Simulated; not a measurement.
# Photoemission and inverse photoemission of 1T-PtS₂ monolayer

1T-PtS₂ monolayer, a = 3.543 Å in the plane. A PBEsol calculation by the program (a plane-wave cutoff of 420 eV and 12 × 12 × 1 k-points). Each shell's density of states is weighted with its atomic cross section and its angular factor (unpolarised light, analyser at 90°) and broadened (Gaussian of 0.45 eV, Lorentzian of 0.2 eV growing by 0.05 eV per eV of depth). Atoms further below the surface count less. The inverse spectrum is the broadened density of empty states without matrix elements.

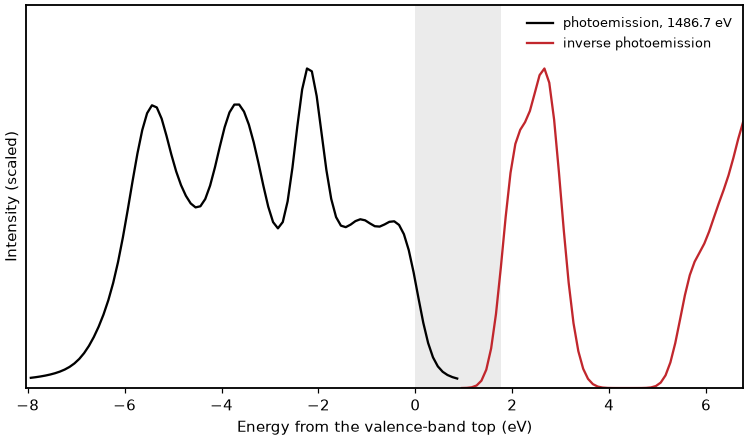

The levels leave a gap of 1.8 eV (shaded). Read at a tenth of each curve's maximum in the plot, the two spectra stand 1.2 eV apart: broadening carries the photoemission edge 0.4 eV into the gap and broadening carries the inverse edge 0.2 eV into the gap. By the density of states the highest filled states are mostly S 3p (72 %) with Pt 5d (25 %); the lowest empty ones are mostly S 3p (61 %) with Pt 5d (31 %). Weighted with their cross sections, the filled states in the plot are mostly Pt 5d (86 %) with S 3p (10 %).

PBEsol as a rule gives too small a gap. The run has no spin–orbit coupling, which matters for Pt.

Cost of the run (SCF, states at listed k-points and DOS, PBEsol, PtS2, 3 atoms, k-mesh 12×12×1, cutoff 420 eV): 10 s of wall time on 4 threads of Intel Xeon at 2.50GHz (Skylake/Cascade Lake), shared host.
